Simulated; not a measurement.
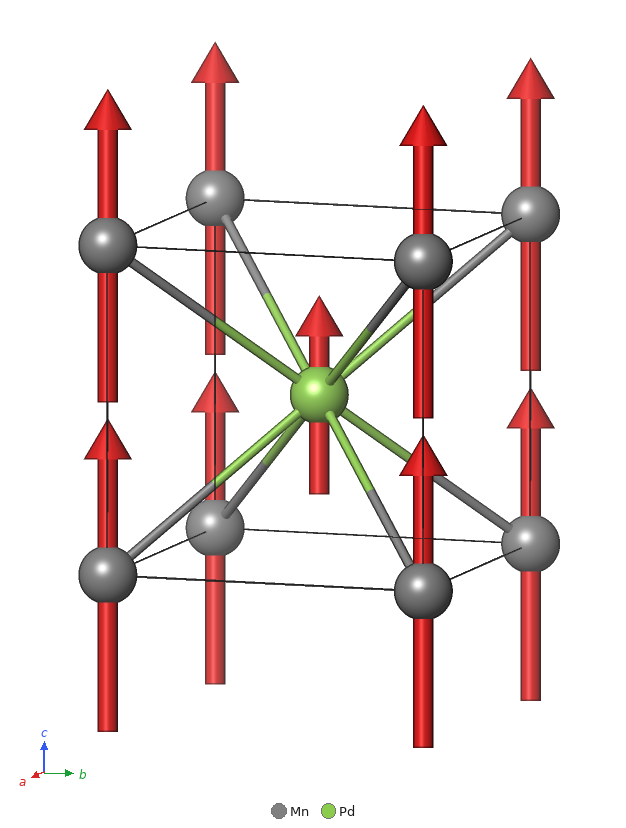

This ball-and-stick model is shown slightly off an axis. The simulation cell is outlined; an atom on or near a face, edge or corner is repeated at each equivalent position. Arrows are the site magnetic moments above 0.25 μB; longer means larger, and red and blue are up and down (without spin-orbit coupling the axis itself is arbitrary).

This is the state reached for MnPd. The calculation used an electronic-structure code, DFT PBE, scalar-relativistic, plane waves, PAW, with plane waves up to 420 eV, 16×16×16 k-mesh, Gaussian smearing of 0.15 eV, collinear spins.

Question: How are the moments ordered?

Answer: Ferromagnetic (within this cell). Site moments: 1 Mn +3.9 μB and 1 Pd +0.4 μB. The net spin moment of the whole cell is 4.4 μB.

The model was built from a structure listed in the Materials Project. Earlier steps of the study may have refined or changed the cell and positions. It went into a calculation with the program.

Time and hardware: the PBE single point behind this (2 atoms in its input) needed 23 s of wall time on one thread (processor not recorded). The command was `dft run input.yaml --threads 1 --pin off --max-ram 1228MiB --backend cpu --events-out ev --progress --plain --runs-dir out`. The program was a development build.
